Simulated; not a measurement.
# Zone-centre vibrations of EuS

EuS, cubic, space group Fm3̄m (No. 225); a = 5.883 Å. The modes were computed with PBEsol+U from force constants that density-functional perturbation theory gave on 4 × 4 × 4 wavevectors, at the computed lattice constants. Each line is drawn with a width of 10 cm⁻¹, chosen for the plot; the lines are those of transverse modes, and the longitudinal ones of polar modes lie higher.

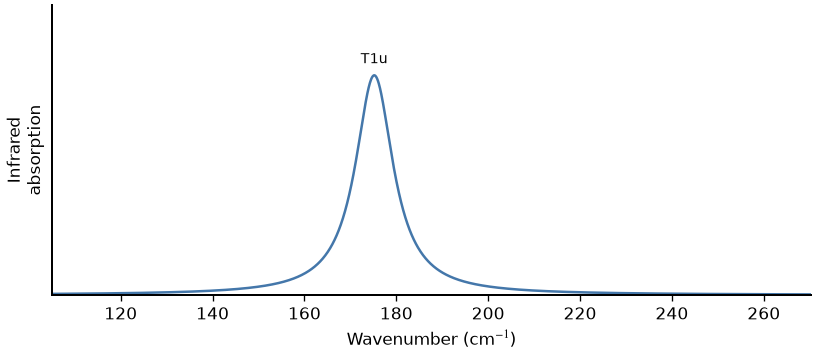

With two atoms in the primitive cell there are 3 optical modes. The two transverse ones lie at 175.2 cm⁻¹; the longitudinal one is lifted by its electric field.

The run is spin-polarised and ferromagnetic; other magnetic orders weren't compared here.

The run (DFPT phonons, PBEsol+U, spin-polarised, EuS, 2 atoms, k-mesh 12×12×12, cutoff 420 eV, q-mesh 4×4×4) took 11 min on 4 threads of Arm Neoverse V2, shared host.
